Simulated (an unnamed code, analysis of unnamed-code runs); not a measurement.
# V_Al in AlN (F-43m), charge −1, part 2 of 2

One charge state (−1) of a vacancy in AlN (F-43m), run in a cell of 54 host atoms with 1 Al taken out.

unnamed code; plane-wave PAW DFT, PBE; relaxation and single points of a defect supercell at fixed charge in a uniform background.

So far: The structure; Relaxation, PBE.

## (2) Relaxation, PBE (continued)

Level of this step: plane-wave PAW DFT, PBE; relaxation of all atoms of a defect supercell at fixed charge in a uniform background; PAW set soft_1 (unnamed code).

Relaxation path:

| step | energy less that of the first step (eV) | largest force component (eV/Å) |
| --- | --- | --- |
| 1 | 0.0000 | 2.4067 |
| 2 | -1.8982 | 1.4063 |
| 3 | -2.5249 | 0.2461 |
| 4 | -2.5403 | 0.1535 |
| 5 | -2.5463 | 0.0498 |
| 6 | -2.5470 | 0.0255 |
| 7 | -2.5475 | 0.0073 |

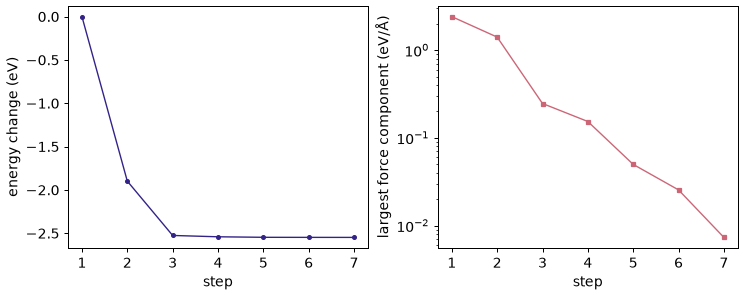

Energy and largest force along the relaxation.

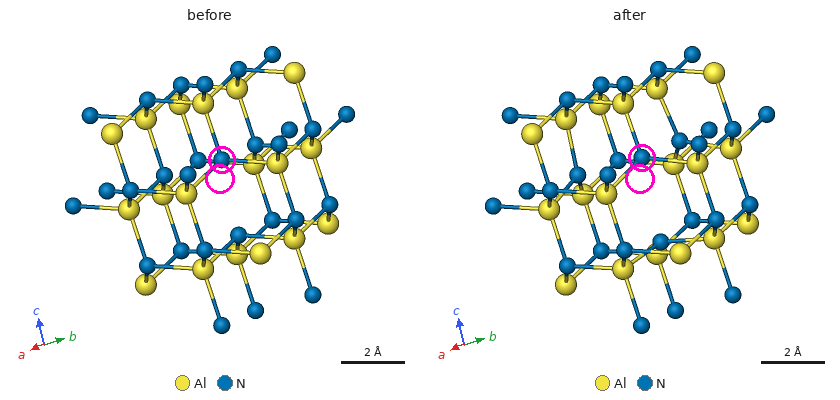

Before and after: the atoms that start within 5 Å of the centre. N35, which moves most, is ringed if it is among them. A ring with no atom in it marks the empty centre.

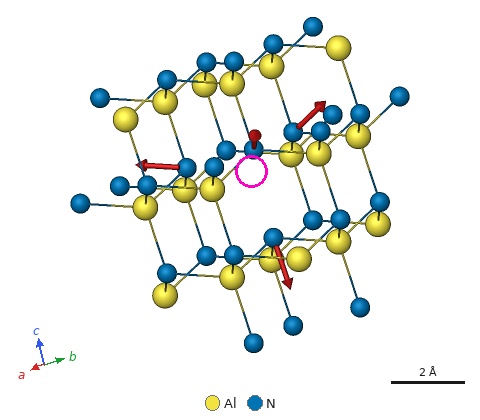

Displacements in the relaxation from the typed sites near the centre, exaggerated, the mean shift taken out; the longest in the cell stands for 0.23 Å. A ring marks the centre wherever it is empty.

The atoms that moved most (Å, from the sites as typed, ahead of the random displacement, the mean shift of all atoms taken out):

| atom | dx | dy | dz | length |
| --- | --- | --- | --- | --- |
| N35 | 0.132 | 0.132 | 0.132 | 0.229 |
| N18 | 0.131 | -0.131 | -0.131 | 0.228 |
| N30 | -0.131 | 0.131 | -0.131 | 0.227 |
| N34 | -0.131 | -0.131 | 0.131 | 0.227 |
| Al33 | 0.006 | 0.006 | -0.003 | 0.009 |
| Al46 | 0.006 | -0.006 | 0.003 | 0.009 |
| Al17 | -0.003 | 0.006 | 0.006 | 0.009 |
| Al29 | 0.006 | -0.003 | 0.006 | 0.009 |

The largest force component ends at 0.0073 eV/Å, within the tolerance of 0.01 eV/Å. The energy fell by 2.55 eV, counted from the randomly displaced start.

The atoms nearest to the centre after the run:

| atom | distance (Å) |
| --- | --- |
| N30 | 2.131 |
| N18 | 2.132 |
| N35 | 2.134 |
| N34 | 2.140 |
| Al25 | 3.100 |
| Al13 | 3.100 |
| Al31 | 3.101 |
| Al29 | 3.104 |
| Al17 | 3.105 |
| Al46 | 3.105 |
| Al5 | 3.105 |
| Al52 | 3.106 |
| Al23 | 3.106 |
| Al33 | 3.110 |
| Al21 | 3.110 |
| Al50 | 3.110 |

## (3) Single point

Defect states can disperse in a cell of this size, so the energy is taken again at a 2×2×2 shifted mesh, on the relaxed structure. This run also reports how far each state near the gap is spread, and the spin density at the nuclei.

The sampling is now a 2×2×2 shifted mesh.

qm1_M2.point/input.yaml reads:

```yaml
crystal:
  checkpoint: "../qm1_M2.relax_smeared.run"
  host: checkpoint
total_charge: -1
basis:
  ecutwfc: 420
  xc_grid: 2
hamiltonian:
  xc: pbe
  pseudopotentials: { kind: paw, paw: { folder: soft_1 } }
kpoints:
  mp_grid: { grid: [2, 2, 2], shift: [0.5, 0.5, 0.5] }
magnetization:
  spin_polarized: true
  initial_magnetization: 2
  spin_locking: { lock_magnetization: hard }
scf:
  occupations: { method: fermi_dirac, width: 0.01 }
  max_iter: 80
output:
  forces: true
  eigenvalues: true
  charged_corrections:
    epsilon: 4.64
    static_epsilon: 8.51
    defect_position: [0.333333, 0.666667, 0.666667]
  eigenstates: { localisation: true }
  populations: true
  efg: {}
  band_densities: [{ bands: [v1, v1] }, { bands: [c1, c1] }]
  write_density: true
  write_potential: true
  volumetric_format: npy
checkpoint:
  read: "../qm1_M2.relax_smeared.run"
  write: "../qm1_M2.point.run"
  compress: false
  write_wavefunctions: false
  write_every: 100000
```

Run with:

```
$ dft run input.yaml --threads 4 --pin off --max-ram 7536MiB --backend cpu --events-out ev --progress --plain --runs-dir out
```

Numbers of over 12 decimals in the logs are rounded to 6 here.

Log:

```text
[...]
crystal.checkpoint: the structure is that of <dir>, a `relax` run, at its step 7: its result, under pbe at a charge of -1 e; 53 atoms read, 0 with a starting moment; crystal.structure_sha256 for this input is
[...]
Crystal: 53 atoms, lattice volume = 575.972 Å³
Basis set: ecut = 420 eV, 11191 PW (Γ), exchange–correlation on 128×128×128 points (8 copies of the dense FFT grid, shifted against one another)
Bands: 161, of which v1, the nominal top of the filled ones, is band 107 counted from 1 (106 counted from 0)
Symmetry: 1 space group operations
[...]
k-points: 4 of 8 (time reversal used)
[...]
Stability of the state it starts from, as read at its close in the collinear treatment: not read negative (Ritz values of 1 − χ₀K, real part plus size of imaginary part, from 0.71 to 0.82, by its mixing steps under no symmetry); [...]
Starting moments: Σ|m| = 2 μB on 53 of 53 sites; this step starts from the density that it was given
[...]
SCF iter   9: F=-24400.154314 eV  HF=-24400.154314 eV  |F-HF|=2.13e-8  |Δ(HF+E_count)|=   1.85e-7  Δρ=1.72e-6 (↑1.55e-6 ↓1.72e-6)  dr2=6.00e-8  dr2_m=1.27e-9  M=2.000 μB ∫|m|=2.162 μB  ethr=4.67e-11  ⟨swp⟩=15.1  Hψ=9427  notcnv=0
SCF 1 converged in 9 iterations: F = -24400.154314 eV  dr2 = 6.00e-8
[...]
SCF converged after 9 iterations
[...]
Magnetization: 2.0000 μB (108.0000 up, 106.0000 down)
Absolute magnetization: 2.1653 μB (∫|ρ↑−ρ↓|, with the PAW one-centre terms)
[...]
Per-site moments (μB) at R_I (Å): [(8.647791690893573e-6, 0.786088), (-0.000237045, 0.787945), (1.134888740254705e-5, 0.786059), [... 50 left out ...]
Free energy (F): -24400.154314 eV
[...]
Internal energy: -24400.154279 eV  (E = F + TS)
E sigma→0 (E₀):  -24400.154297 eV
Entropy (-TS):   -0.000034 eV (-0.001 meV/atom)
Fermi energy:    7.683675 (↑ 8.597916, ↓ 7.683675) eV
[...]
--- Forces (eV/Å), atoms counted from 1 ---
  atom   1  Al    -0.01855665     0.00189658     0.00287869
  atom   2  N      0.01016318     0.00160533     0.00021754
  [... 10 atoms left out ...]
  atom  13  Al     0.00693010     0.04436801    -0.00122452
  [... 3 atoms left out ...]
  atom  17  Al    -0.01349234    -0.03072053    -0.03222053
  atom  18  N     -0.14384703     0.14230430     0.14511010
  [... 6 atoms left out ...]
  atom  25  Al     0.04604732     0.01166757    -0.00288715
  [... 3 atoms left out ...]
  atom  29  Al    -0.03278417    -0.01837457    -0.03363596
  atom  30  N      0.14395400    -0.14534298     0.14425079
  atom  31  Al    -0.02114778    -0.01997467     0.06166552
  [... 2 atoms left out ...]
  atom  34  N      0.14230799     0.14207325    -0.14662388
  atom  35  N     -0.13323220    -0.13394976    -0.13351684
  [... 10 atoms left out ...]
  atom  46  Al    -0.00518641     0.01298565     0.04361017
  [... 7 atoms left out ...]
  max |Σ_I F_I| component: 3.18e-5 eV/Å
--- PAW observables at the nuclei: V_zz in 10²¹ V/m², potentials from the cell's mean, atoms counted from 1 ---
  [... 24 lines on atoms farther from the defect left out ...]
  atom  13  Al V_zz =    -1.446125   η = 0.1526   by run symmetry: allowed
            electrostatic potential = -1230.765300 V   contact ρ = 10126.578292 e/Å³   contact ρ_s (e/Å³): all electrons -0.093440, valence -0.095881
  [... 6 lines on atoms farther from the defect left out ...]
  atom  17  Al V_zz =    -1.436168   η = 0.1380   by run symmetry: allowed
[...]
atom  18  N  V_zz =    +3.860106   η = 0.0118   by run symmetry: allowed
[...]
atom  25  Al V_zz =    -1.451984   η = 0.1547   by run symmetry: allowed
[...]
atom  29  Al V_zz =    -1.440776   η = 0.1340   by run symmetry: allowed
[...]
atom  30  N  V_zz =    +3.848403   η = 0.0122   by run symmetry: allowed
[...]
atom  31  Al V_zz =    -1.479724   η = 0.1482   by run symmetry: allowed
[...]
atom  34  N  V_zz =    +3.852384   η = 0.0114   by run symmetry: allowed
[...]
atom  35  N  V_zz =    +3.404569   η = 0.0002   by run symmetry: allowed
[...]
atom  46  Al V_zz =    -1.454384   η = 0.1604   by run symmetry: allowed
[...]
--- Charged-cell corrections in eV (Makov–Payne, q = -1.000 e, ε = 4.640 of the electrons, 8.510 with the ions) ---
[...]
E_corr1          = +0.538654  (monopole, q²α_M/2εL)
  F Makov-Payne    = n/a  (the rows are of the electrons' constant alone; dft place-levels tells what screens the charge)
[...]
--- Band table (eV; the first three rows and the last of 8) ---
[...]
[... further k-points left out ...]
--- Löwdin populations: 53 sites ---
  site symbol       q [e]    m [muB]
     0     Al      1.9581    -0.0002
     1      N      5.9973    -0.0003
  [... 10 atoms left out ...]
    12     Al      1.9544    -0.0111
  [... 3 atoms left out ...]
    16     Al      1.9544    -0.0103
    17      N      5.8801     0.4488
  [... 6 atoms left out ...]
    24     Al      1.9544    -0.0111
  [... 3 atoms left out ...]
    28     Al      1.9544    -0.0102
    29      N      5.8806     0.4478
    30     Al      1.9550    -0.0094
  [... 2 atoms left out ...]
    33      N      5.8804     0.4481
    34      N      5.8897     0.4209
  [... 10 atoms left out ...]
    45     Al      1.9545    -0.0111
  [... 7 atoms left out ...]
  spilling = 0.007502 (of n_electrons = 214.000000)
--- Band densities, each state counted as filled ---
  window                                       electrons  max residual (eV)  cut levels
  bands: [v1, v1]                    1.000000 + 1.000000             5.6e-5           5
  bands: [c1, c1]                    1.000000 + 1.000000             5.6e-5           5
```

Run time: 55 s. Hardware: 4 threads of Arm Neoverse V2, shared host; peak memory 2.1 GiB; 3.5 min of CPU time.

Under PBE at a 2×2×2 shifted mesh the largest force component on this structure is 0.15 eV/Å, so it isn't at rest in these settings.

From eigenstates.tsv, first k-point; energies on the run's zero. The participation number counts the atoms that a state is spread over, of 53; bands count from 0.

| spin | band | energy (eV) | occupation | participation | largest share on | share |
| --- | --- | --- | --- | --- | --- | --- |
| down | 100 | 6.127 | 1.00 | 8.2 | N34 | 0.18 |
| down | 101 | 6.131 | 1.00 | 26.0 | N35 | 0.07 |
| down | 102 | 6.131 | 1.00 | 26.0 | N35 | 0.07 |
| down | 103 | 6.257 | 1.00 | 25.0 | N35 | 0.11 |
| down | 104 | 6.257 | 1.00 | 24.9 | N35 | 0.11 |
| down | 105 | 7.612 | 1.00 | 2.9 | N35 | 0.57 |
| down | 106 | 7.814 | 0.00 | 3.8 | N34 | 0.36 |
| down | 107 | 7.815 | 0.00 | 3.8 | N18 | 0.47 |
| down | 108 | 10.848 | 0.00 | 46.3 | Al36 | 0.04 |
| down | 109 | 10.962 | 0.00 | 47.1 | Al11 | 0.03 |
| down | 110 | 10.962 | 0.00 | 47.1 | Al27 | 0.03 |
| up | 102 | 6.057 | 1.00 | 25.7 | N35 | 0.08 |
| up | 103 | 6.195 | 1.00 | 29.8 | N35 | 0.06 |
| up | 104 | 6.195 | 1.00 | 29.8 | N35 | 0.06 |
| up | 105 | 6.787 | 1.00 | 3.2 | N35 | 0.54 |
| up | 106 | 6.931 | 1.00 | 4.6 | N18 | 0.37 |
| up | 107 | 6.931 | 1.00 | 4.6 | N30 | 0.41 |
| up | 108 | 10.834 | 0.00 | 46.3 | Al36 | 0.04 |
| up | 109 | 10.956 | 0.00 | 46.9 | N39 | 0.03 |
| up | 110 | 10.959 | 0.00 | 47.1 | Al11 | 0.03 |
| up | 111 | 10.959 | 0.00 | 47.1 | Al27 | 0.03 |
| up | 112 | 11.658 | 0.00 | 44.3 | Al15 | 0.03 |

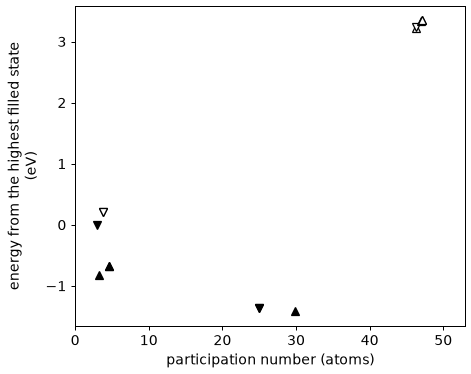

States next to the filling edge at the first k-point: energy against spread. Filled marks are occupied, open marks empty; triangles up and down are the spins.

Under PBE at the first k-point of a 2×2×2 shifted mesh, the highest filled state is spin down, spread over 3 of 53 atoms, and the lowest empty one, 0.20 eV above it, is spin down, spread over 4 of 53 atoms.

Valence electrons by atom (Löwdin), nearest atoms first, with the excess over far atoms of the same element, which can also hold differences between inequivalent host sites (the log counts sites from 0):

| atom | distance from the centre (Å) | electrons | excess |
| --- | --- | --- | --- |
| N30 | 2.13 | 5.881 | -0.114 |
| N18 | 2.13 | 5.880 | -0.114 |
| N35 | 2.13 | 5.890 | -0.105 |
| N34 | 2.14 | 5.880 | -0.114 |
| Al25 | 3.10 | 1.954 | -0.004 |
| Al13 | 3.10 | 1.954 | -0.004 |
| Al31 | 3.10 | 1.955 | -0.004 |
| Al29 | 3.10 | 1.954 | -0.004 |

The largest moments in the atoms' spheres: N18 0.30, N34 0.30, N30 0.30, N35 0.28, N41 0.05, N20 0.05 μB.

Contact couplings A = (2/3) μ0 ge μB gN μN ρs / (2S h), for each element's most abundant magnetic isotope:

| atom | isotope | distance from the centre (Å) | contact spin density (e/Å³) | A (MHz) |
| --- | --- | --- | --- | --- |
| Al5 | 27Al | 3.11 | -0.0935 | -8.1 |
| Al13 | 27Al | 3.10 | -0.0934 | -8.1 |
| Al21 | 27Al | 3.11 | -0.0934 | -8.1 |
| Al50 | 27Al | 3.11 | -0.0933 | -8.1 |
| Al25 | 27Al | 3.10 | -0.0933 | -8.1 |
| Al46 | 27Al | 3.10 | -0.0933 | -8.1 |
| Al17 | 27Al | 3.10 | -0.0857 | -7.4 |
| Al33 | 27Al | 3.11 | -0.0856 | -7.4 |
| Al29 | 27Al | 3.10 | -0.0855 | -7.4 |
| Al31 | 27Al | 3.10 | -0.0788 | -6.8 |

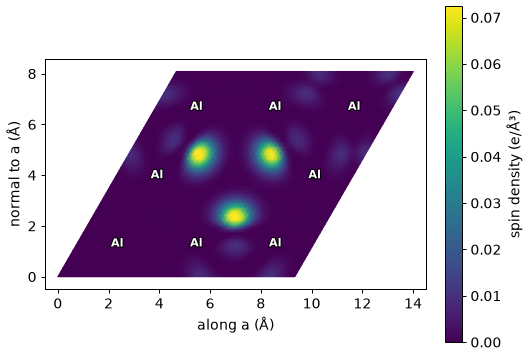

Spin density in the ac plane at fractional y = 0.667, through the centre, with atoms of Al within 0.45 Å of it.

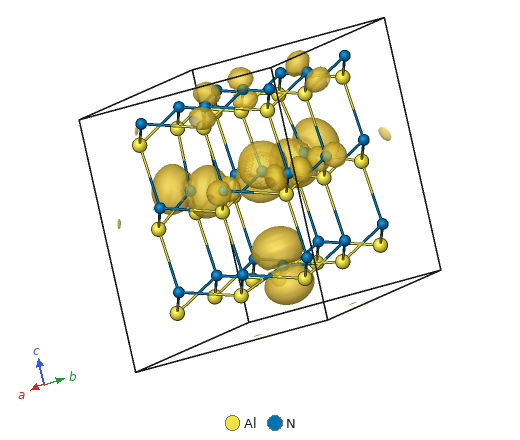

Surface of spin density = 0.033 e/Å³, which holds about 70 % of the integral of its size.

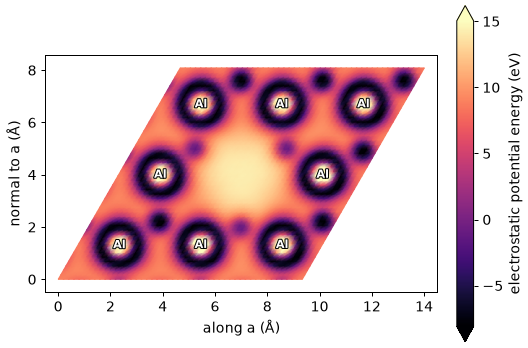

Electrostatic potential energy in the ac plane at fractional y = 0.667, through the centre, with atoms of Al within 0.45 Å of it. With pseudopotentials it is smooth inside the atoms' cores, unlike the true potential.

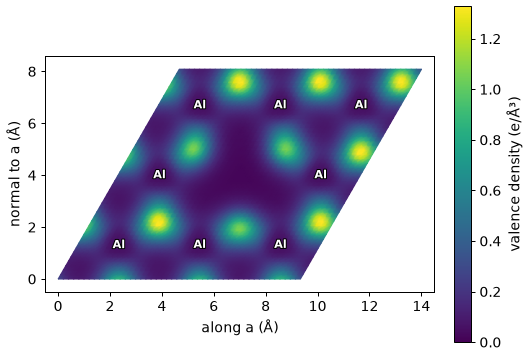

Valence density in the ac plane at fractional y = 0.667, through the centre, with atoms of Al within 0.45 Å of it. It is the smooth field of the valence electrons, not physical close to the nuclei.

From the caveats of place-levels on the PBE run of this state at a 2×2×2 shifted mesh, each cut to its opening words:

- charge −1 (2 μB): its alignment with the host at atomic sites is doubtful: the mean over the far sites moves by +0.1345 eV from their farther parts to their nearer, more than [...]

## (4) Summary of results

```json
{
  "charge": "−1",
  "total moment": "2.00 μB, locked in the input",
  "energy gained in the first finished relaxation of this state as set up": "2.55 eV, from the randomly displaced start",
  "largest displacement from the ideal sites": "0.23 Å",
  "atoms nearest to the centre": "N 2.13, N 2.13, N 2.13, N 2.14, Al 3.10, Al 3.10, Al 3.10, Al 3.10, Al 3.10, Al 3.10, Al 3.11, Al 3.11, Al 3.11, Al 3.11 Å",
  "correction by place-levels, image charge and alignment (PBE)": "0.63 eV",
  "highest filled state at the first k-point": "spin down, spread over 3 of 53 atoms",
  "lowest empty state at the first k-point": "0.20 eV above it, spin down, spread over 4 of 53 atoms",
  "largest moment in an atom's sphere": "0.30 μB on N18; 3 others come within a tenth of that",
  "largest contact hyperfine coupling": "-8.1 MHz (27Al, Al5)"
}
```

What this shows: At charge −1 the cell relaxes by 2.55 eV from its start (a figure that depends in part on that start) in its first finished relaxation; after the last one (PBE) atoms stand up to 0.23 Å from the ideal sites; at the first k-point the highest filled state is spread over 3 of 53 atoms and the lowest empty one lies 0.20 eV above it. place-levels (PBE) holds charge −1 at 2 μB (lowest) and 0 μB (0.41 eV over the lowest), and puts (0/−1) at 1.18 eV above the valence top, with a gap of 3.31 eV. The energy fell by 2.548 eV from the randomly displaced start; against the sites as typed, N35 ends farthest off, by 0.23 Å, once the mean shift is taken out. Against a neutral run at the same places, place-levels reads the difference in charge as narrow (1.01 Å where it is widest against the cell, wide from 1.32 Å); the carrier so read can be that of either run. What this leaves open: PBE makes the gap too small and tends to spread out bound carriers; force components of up to 0.15 eV/Å remain in a run at the final settings.

[Logs are printed without paths, hosts, clocks, repeated set-up lines and the standing remarks that a program may print on its own settings, such as how far it seeks lower states.]

[Hosts, paths, dates, database ids (printed as entryN), source tags and the programs' standing remarks are cut or masked in the printed files.]

[A defect's name tells the site on which it was built; relaxed atoms can leave that site.]

[For some hosts the program warned that the k-mesh of the response run may be too coarse for force constants and the static dielectric constant; such warnings are not shown here.]
